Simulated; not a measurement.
# Bands of SnF₄ along high-symmetry lines

SnF₄ in the tetragonal space group I4/mmm; a = 4.050 Å and c = 7.930 Å. The bands below were computed with PBE (a plane-wave cutoff of 420 eV and 8 × 8 × 8 k-points). Dots are the computed points. Zero is the top of the valence band.

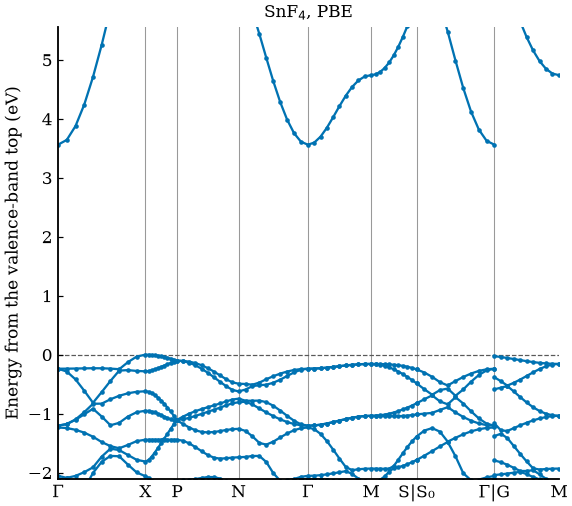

## Questions

1. Where on the path is the highest filled state?
2. Where does the lowest empty state lie?
3. Is the gap on this path direct, and how large is it?

## Answers

1. At X.
2. At Γ.
3. Indirect, 3.56 eV; the smallest vertical gap is 3.80 eV.

Gaps from PBE tend to fall short of measured ones, often by a third or more. The run leaves out spin–orbit coupling, which for Sn splits and shifts bands noticeably.

Cost of the run (SCF and bands, PBE, SnF4, 5 atoms, k-mesh 8×8×8, cutoff 420 eV): 11 s of wall time on 1 × NVIDIA H100 80GB HBM3 (shared by up to 3 runs) with 3 threads of AMD EPYC 7R13 (Zen 3), shared host.
